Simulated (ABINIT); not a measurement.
# BeTe (F-43m): G0W0 in ABINIT against the k mesh, part 2 of 2

Wanted: the cheapest k mesh that holds the gap of BeTe (F-43m).

ABINIT 10.8.3; LDA and many-body steps on it, plane waves. Known limits of the many-body steps: not at the basis limit; exchange with frozen shells missing; no spin-orbit coupling; coarse k mesh.

So far. Step 4 (Empty states on the mesh, 6×6×6 mesh, 31 bands): On this mesh the gap is 1.775 eV. Step 5 (Screening, 2×2×2 mesh, 27 bands, screening to 106.1 eV): Local fields lower ε∞ by 15 %. On a Γ-centred mesh this coarse the value itself is usually too large, while a short band sum pulls it down.

The database entry behind the starting cell differs from later determinations by our own check (an axis about 1.5 % short against later determinations), so it need not match the best structure at ambient conditions.

**8. 4×4×4**

The self-energy is evaluated for the states that the input lists, and the levels follow from it, in one-shot runs by the linearised quasiparticle equation.

This step: G0W0 on LDA, plane waves, norm-conserving pseudopotentials.

The input, run.abi:

```
acell 3*1.0 Angstrom
rprim 
  0.000000000000 2.770000000000 2.770000000000
  2.770000000000 0.000000000000 2.770000000000
  2.770000000000 2.770000000000 -0.000000000000
ntypat 2
znucl 4 52
natom 2
typat 1 2
xred 
  0.000000000000 0.000000000000 0.000000000000
  0.250000000000 0.250000000000 0.250000000000
pp_dirpath "pseudos"
pseudos "Be.upf, Te.upf"
ecut 38
ngkpt 4 4 4
nshiftk 1
shiftk 0 0 0
kptopt 1
chksymbreak 0
istwfk *1
occopt 1
irdwfk 1
optdriver 4
nband 27
gwcalctyp 0
ecutsigx 38
symsigma 1
nkptgw 2
kptgw 
  0.0000000000 0.0000000000 0.0000000000
  0.5000000000 0.5000000000 0.0000000000
bdgw 
  8 13
  9 12
ecuteps 3.9
irdscr 1
ppmodel 1
indata_prefix "in"
outdata_prefix "out"
tmpdata_prefix "tmp"
```

On the command line:

```
$ OMP_NUM_THREADS=1 mpirun -n 4 abinit run.abi > log
```

Numbers of over 12 decimals in the logs are rounded to 6 here.

Log:

```text
.Version 10.8.3 of ABINIT. v10.8.2 released Aug 2026.

 Symmetries : space group F-4 3 m (#216); Bravais cF (face-center cubic)
[... echo of the input left out ...]
== DATASET  1 ==================================================================
-   mpi_nproc: 4, omp_nthreads: 1 (-1 if OMP is not activated)

--- !DatasetInfo
iteration_state: {dtset: 1, }
dimensions: {natom: 2, nkpt: 8, mband: 27, nsppol: 1, nspinor: 1, nspden: 1, mpw: 3250, }
cutoff_energies: {ecut:  38.0, pawecutdg:  -1.0, }
electrons: {nelect:   2.00000000E+01, charge:   0.00000000E+00, occopt:   1.00000000E+00, tsmear:   1.00000000E-02, }

 SIGMA: Calculation of the GW corrections

 Based on a program developped by R.W. Godby, V. Olevano, G. Onida, and L. Reining.
 Incorporated in ABINIT by V. Olevano, G.-M. Rignanese, and M. Torrent.
.Using double precision arithmetic ; gwpc =  8

[... cell and pseudopotentials left out ...]
--------------------------------------------------------------------------------

 ==== K-mesh for the wavefunctions ====
 Number of points in the irreducible wedge :     8
[... list of points left out ...]
 Together with 24 symmetry operations and time-reversal symmetry
 yields    64 points in the full Brillouin Zone.

 ==== Q-mesh for screening function ====
 Number of points in the irreducible wedge :     8
[... list of points left out ...]
 Together with 24 symmetry operations and time-reversal symmetry
 yields    64 points in the full Brillouin Zone.

 vcoul_init : cutoff-mode = AUXILIARY_FUNCTION
 q-points for optical limit:   1
     1)      0.000010    0.000020    0.000030
 setmesh: FFT mesh size selected  =    45x   45x   45
          total number of points  =        91125

 Number of electrons calculated from density =   20.0000; Expected =   20.0000
[...]
number of omega for Sigma on real axis              0
 max omega for Sigma on real axis  [eV]           0.00
 zcut for avoiding poles [eV]                     0.10

 EPSILON^-1 parameters (SCR file):
 dimension of the eps^-1 matrix on file            113
 dimension of the eps^-1 matrix used               113
 number of plane-waves for wavefunctions          3143
 number of bands                                    27
 number of q-points in IBZ                           8
 number of frequencies                               2
 number of real frequencies                          1
 number of imag frequencies                          1

 matrix elements of self-energy operator (all in [eV])

 Perturbative Calculation

--- !SelfEnergy_ee
iteration_state: {dtset: 1, }
kpoint     : [   0.000,    0.000,    0.000, ]
spin       : 1
KS_gap     :    3.600
QP_gap     :    5.211
Delta_QP_KS:    1.611
data: !SigmaeeData |
     Band     E0 <VxcDFT>   SigX SigC(E0)      Z dSigC/dE  Sig(E)    E-E0       E
        8   4.477 -12.924 -15.485   2.100   0.810  -0.234 -13.298  -0.373   4.104
        9   4.477 -12.924 -15.485   2.100   0.810  -0.234 -13.298  -0.373   4.104
       10   4.477 -12.924 -15.485   2.100   0.810  -0.234 -13.298  -0.373   4.104
[...]
--- !SelfEnergy_ee
iteration_state: {dtset: 1, }
kpoint     : [   0.500,    0.500,    0.000, ]
spin       : 1
KS_gap     :    4.592
QP_gap     :    5.970
Delta_QP_KS:    1.378
data: !SigmaeeData |
     Band     E0 <VxcDFT>   SigX SigC(E0)      Z dSigC/dE  Sig(E)    E-E0       E
[...]
11   6.252  -9.265  -4.980  -3.214   0.820  -0.220  -8.388   0.878   7.130
       12   7.107  -9.984  -5.491  -3.238   0.814  -0.228  -8.963   1.021   8.128

== END DATASET(S) ==============================================================
================================================================================

 -outvars: echo values of variables after computation  --------
           etotal      0.0000000000E+00
            nband          27
             nkpt           8
          spgroup         216
 [... the other variables as echoed above ...]

 Calculation completed.
```

It took 2.7 s on 4 MPI ranks of Arm Neoverse V2, shared host; peak memory 0.17 GiB; 10 s of CPU time.

This step gave:

```
G0W0 gap on the points computed              : 3.026 eV
starting gap on the mesh                     : 1.775 eV
k of the valence top                         : 0, 0, 0
k of the conduction bottom                   : 0.5, 0.5, 0
Z at the valence top                         : 0.81
Z at the conduction bottom                   : 0.82
least direct G0W0 gap on the computed points : 5.211 eV
```

The gap on the mesh goes from 1.77 eV to 3.03 eV, a correction of +1.25 eV.

**9. Screening, 6×6×6 mesh, 27 bands, screening to 106.1 eV**

This step: RPA screening on LDA, plane waves, norm-conserving pseudopotentials.

Changes to run.abi since step 8:

```diff
@@ -15,3 +15,3 @@
 ecut 38
-ngkpt 4 4 4
+ngkpt 6 6 6
 nshiftk 1
@@ -23,17 +23,8 @@
 irdwfk 1
-optdriver 4
+optdriver 3
 nband 27
-gwcalctyp 0
-ecutsigx 38
-symsigma 1
-nkptgw 2
-kptgw 
-  0.0000000000 0.0000000000 0.0000000000
-  0.5000000000 0.5000000000 0.0000000000
-bdgw 
-  8 13
-  9 12
 ecuteps 3.9
-irdscr 1
-ppmodel 1
+inclvkb 2
+awtr 1
+symchi 1
 indata_prefix "in"
```

Log:

```text
.Version 10.8.3 of ABINIT. v10.8.2 released Aug 2026.

 Symmetries : space group F-4 3 m (#216); Bravais cF (face-center cubic)
[... echo of the input left out ...]
== DATASET  1 ==================================================================
-   mpi_nproc: 4, omp_nthreads: 1 (-1 if OMP is not activated)

--- !DatasetInfo
iteration_state: {dtset: 1, }
dimensions: {natom: 2, nkpt: 16, mband: 27, nsppol: 1, nspinor: 1, nspden: 1, mpw: 3250, }
cutoff_energies: {ecut:  38.0, pawecutdg:  -1.0, }
[...]
--------------------------------------------------------------------------------
[... chi0 elements left out ...]
 For q-point:  0.000010 0.000020 0.000030
  dielectric constant =   7.5088
  dielectric constant without local fields =   8.6050

  Average fulfillment of the sum rule on Im[epsilon] for q-point    1 :     28.66  [%]
[... wings left out ...]
  q-point number  2        q = ( 0.166667, 0.000000, 0.000000) [r.l.u.]
--------------------------------------------------------------------------------
[... chi0 elements left out ...]
  Average fulfillment of the sum rule on Im[epsilon] for q-point    2 :     52.56  [%]

 [... 14 further q-points ...]
```

It took 19 s on 4 MPI ranks; peak memory 0.69 GiB.

This step gave:

| Quantity | Value |
| --- | --- |
| ε∞ with local fields, on this mesh, along the program's q direction | 7.509 |
| the same without local fields | 8.605 |
| plasma frequency | 25.47 eV |
| plane waves in the screening matrix | 113 |

**10. 6×6×6**

This step: G0W0 on LDA, plane waves, norm-conserving pseudopotentials.

Changes to run.abi since step 9:

```diff
@@ -23,8 +23,17 @@
 irdwfk 1
-optdriver 3
+optdriver 4
 nband 27
+gwcalctyp 0
+ecutsigx 38
+symsigma 1
+nkptgw 2
+kptgw 
+  0.0000000000 0.0000000000 0.0000000000
+  0.5000000000 0.5000000000 0.0000000000
+bdgw 
+  8 13
+  9 12
 ecuteps 3.9
-inclvkb 2
-awtr 1
-symchi 1
+irdscr 1
+ppmodel 1
 indata_prefix "in"
```

Log:

```text
.Version 10.8.3 of ABINIT. v10.8.2 released Aug 2026.

 Symmetries : space group F-4 3 m (#216); Bravais cF (face-center cubic)
[... echo of the input left out ...]
== DATASET  1 ==================================================================
-   mpi_nproc: 4, omp_nthreads: 1 (-1 if OMP is not activated)

--- !DatasetInfo
iteration_state: {dtset: 1, }
dimensions: {natom: 2, nkpt: 16, mband: 27, nsppol: 1, nspinor: 1, nspden: 1, mpw: 3250, }
cutoff_energies: {ecut:  38.0, pawecutdg:  -1.0, }
[...]
Band     E0 <VxcDFT>   SigX SigC(E0)      Z dSigC/dE  Sig(E)    E-E0       E
[...]
11   6.252  -9.279  -5.108  -3.118   0.819  -0.220  -8.417   0.863   7.114
       12   7.107  -9.995  -5.605  -3.153   0.814  -0.229  -8.989   1.006   8.113

== END DATASET(S) ==============================================================
================================================================================

 -outvars: echo values of variables after computation  --------
           etotal      0.0000000000E+00
            nband          27
             nkpt          16
          spgroup         216
 [... the other variables as echoed above ...]

 Calculation completed.
```

Run time: 3.7 s. Hardware: 4 MPI ranks; peak memory 0.59 GiB.

This step gave:

| Quantity | Value |
| --- | --- |
| G0W0 gap on the points computed | 3.043 eV |
| starting gap on the mesh | 1.775 eV |
| k of the valence top | 0, 0, 0 |
| k of the conduction bottom | 0.5, 0.5, 0 |
| least direct G0W0 gap on the computed points | 5.222 eV |

Against the run before, the gap moves by +0.017 eV.

**11. Side by side**

Times are wall times on 4 MPI ranks of Arm Neoverse V2, shared host, good to a factor of about two. A run's time includes the screening step that it read.

| run | mesh | bands | screening cutoff (eV) | DFT gap (eV) | gap on the mesh (eV) | direct (eV) | ε∞ used | time |
| --- | --- | --- | --- | --- | --- | --- | --- | --- |
| 2×2×2 | 2×2×2 | 27 | 106.1 | 1.775 | 2.935 | 5.184 | 17.92 | 4 s |
| 4×4×4 | 4×4×4 | 27 | 106.1 | 1.775 | 3.026 | 5.211 | 9.27 | 6.9 s |
| 6×6×6 | 6×6×6 | 27 | 106.1 | 1.775 | 3.043 | 5.222 | 7.51 | 22 s |

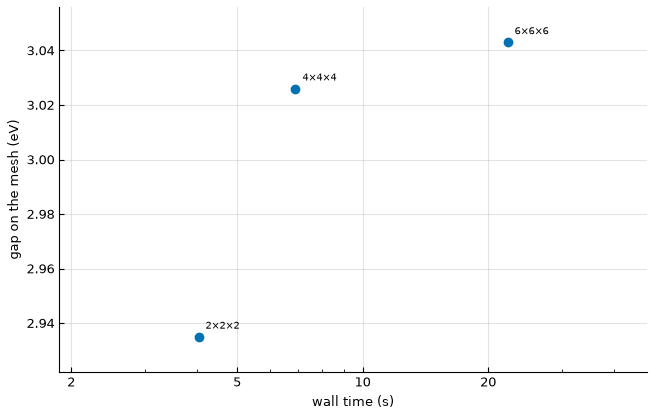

Result against wall time.

**12. What came out**

| Property | Result |
| --- | --- |
| 2×2×2 | 2.935 eV |
| 4×4×4 | 3.026 eV |
| 6×6×6 | 3.043 eV |
| known limits | not at the basis limit; exchange with frozen shells missing; no spin-orbit coupling; coarse k mesh |

**Reading.** The setting moved: k mesh. From 2×2×2 to 6×6×6 the gap moves by +0.11 eV, for 5.5 times the time. The last step still moves it by +0.017 eV. Bands and screening cutoff are coupled, so a series along one setting does not show full convergence. Bands and cutoff are finite, so the gap is not at the basis limit. The miss can reach some tenths of an eV and take either sign; the mesh is an error of its own. In the G0W0 runs levels were corrected at 2 k points alone, so a gap called «on the mesh» is the least over those, and an edge elsewhere would be missed. The 2×2×2 mesh is coarse for this cell, which bears on the long-range parts of exchange and screening. The norm-conserving file of at least one element keeps a d shell over frozen s and p shells of the same row. Exchange with those shells is missing from the self-energy, an error of 0.3 to 0.9 eV in cases checked, whose sign depends on which edge lies on those atoms. The many-body steps are scalar-relativistic: spin-orbit coupling is not in them.

[Paths, hosts, dates, memory and timing lines, banners, echoed tables and standing remarks are left out of the program output.]

[Logs are printed without paths, hosts, clocks, repeated set-up lines and the standing remarks that a program may print on its own settings, such as how far it seeks lower states.]

[Runs of the session that timed out or met a known fault of the program may be left out.]

[Hosts, paths, dates, database ids (printed as entryN), source tags and the programs' standing remarks are cut or masked in the printed files.]

[G0W0 gaps are taken among the corrected bands and points alone; a level outside them can change the order at an edge.]

[Where the unnamed code stands beside ABINIT at settings called matched, ABINIT's density can come from a denser mesh and the files from another edition; pairs whose starting gaps differed by over 0.03 eV were left out, so agreement reads better than it is.]
